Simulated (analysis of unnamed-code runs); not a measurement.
# Charge states of O_i in Li₂O

An O interstitial, placed in a void with 8 neighbours (O_i) in Li₂O (Fm3̄m), in a supercell of 81 atoms. The energies are PBEsol results of GPAW. Zero on the horizontal axis is the valence edge.

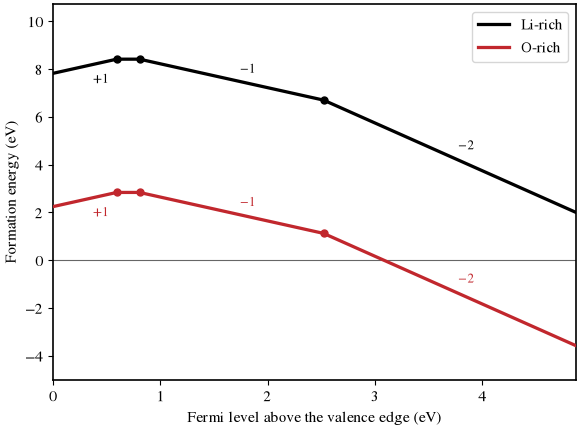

As the Fermi level rises through the gap, the lowest state goes +1 → 0 → −1 → −2. The transition levels are ε(+1/0) = 0.60 eV, ε(0/−1) = 0.81 eV and ε(−1/−2) = 2.52 eV, counted from the valence edge. Going from Li-rich to O-rich conditions lowers all formation energies by 5.58 eV and leaves the transition levels where they are. Under O-rich conditions the energy falls below zero for some positions of the Fermi level, where the crystal would take up the defect by itself. Each limit is set by that element alone; where another compound of these elements is stable, the true range is narrower. Charge states from +1 to −2 were run. Only this site was run; in some charge states another one may be lower. The corrections for finite cell size reach 1.12 eV. PBEsol gives a gap of 4.87 eV, probably less than the measured one, and it can misplace deep levels by an eV or more.

Unless a measurement is named, the values are calculated.

Wall times in the study that this comes from, which may hold more runs than are used here (PBEsol, Li27O14, 82 atoms), all on 4 MPI ranks of Arm Neoverse V1, shared host:

| program | run | charge | cutoff | wall time |
| --- | --- | --- | --- | --- |
| Quantum ESPRESSO's pw.x and pp.x | relaxation of atoms and post-processing | -2 | 544.2 eV | 13 min |
| Quantum ESPRESSO's pw.x and pp.x | relaxation of atoms and post-processing | 0 | 544.2 eV | 17 min |
